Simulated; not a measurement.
# CH5InO: single-point calculation

- system: CH5InO
- method: RKS PBE-D4/def2-TZVPP

The geometry comes from this level: PBE0-D4/def2-TZVP.

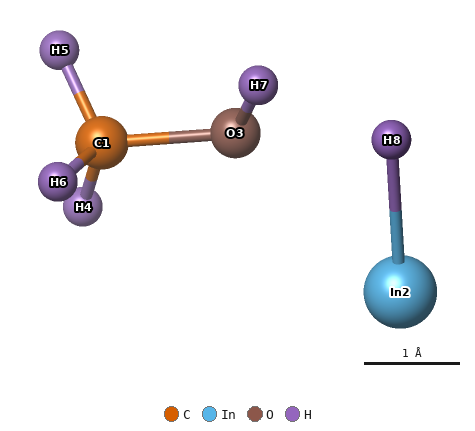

The structure (ball-and-stick view, seen at a tilt; atoms are numbered from 1 in the order of the input). Sticks mark near contacts. Bond lengths as drawn: C–H 1.09 Å, C–O 1.41 Å, H–In 1.90 Å and H–O 0.97 Å.

### Summary

```tsv
quantity	value
outcome	converged
total energy	−8336.6632 eV
mean-field energy	−8336.5312 eV
dispersion energy	−0.1319 eV
SCF solution under orbital rotations	stable
hardware	2 threads of Arm Neoverse V2, 23 GiB of memory available, shared host
wall time	1.6 s (CPU time 3.1 s)
peak memory	0.18 GiB
```

### Input
```yaml
crystal:
  periodic: [false, false, false]
  atoms:
    - {symbol: C, position_ang: [-0.298475, 0.438493, -0.954222]}
    - {symbol: In, position_ang: [-0.774631, -1.086782, 2.367997]}
    - {symbol: O, position_ang: [0.055114, -0.594923, -0.055621]}
    - {symbol: H, position_ang: [-1.277214, 0.188789, -1.363759]}
    - {symbol: H, position_ang: [0.418521, 0.507170, -1.777967]}
    - {symbol: H, position_ang: [-0.364693, 1.411919, -0.457284]}
    - {symbol: H, position_ang: [0.870085, -0.374361, 0.420248]}
    - {symbol: H, position_ang: [1.067360, -0.637285, 2.335004]}
basis:
  gaussian: {orbitals: def2-TZVPP}
hamiltonian: {xc: pbe, dispersion: d4}
```

Launch command:
```bash
dft run in.yaml --threads 2 --pin off --events-out ev --progress --plain --max-ram 4352MiB
```

### The program's output
```
Functional definition: PBE
  name "PBE"
  cite "Perdew, Burke & Ernzerhof, Phys. Rev. Lett. 77, 3865 (1996) doi:10.1103/PhysRevLett.77.3865"
  parent pbe
  parameter kappa = 0.804
  parameter beta = 0.06672455060314922
  exchange = pbe_x(kappa = kappa, mu = beta*pi^2/3)
  correlation = pbe_c(beta = beta)
1014 factors; their error is unknown
mean field evaluation 1: about -8329.0077 eV, gradient 6.0e1 eV
mean field evaluation 2: about -8252.1446 eV, gradient 1.7e2 eV
mean field evaluation 4: about -8336.1610 eV, gradient 1.4e1 eV
mean field evaluation 8: about -8336.5476 eV, gradient 1.2e-1 eV
mean field evaluation 16: about -8336.5312 eV, gradient 2.7e-4 eV
mean field -8336.53118989 eV, -306.3618705248 hartree, gradient 6.2e-5 eV, S^2 0.000000; 0 other end points of the search recorded, 0 dependent functions left out
reference -8336.53124264 eV, -306.3618724631 hartree; 20, 20 occupied and 162, 162 virtual orbitals, 1014 factors
Total energy: -8336.66319228 eV, -306.3667215231 hartree
```
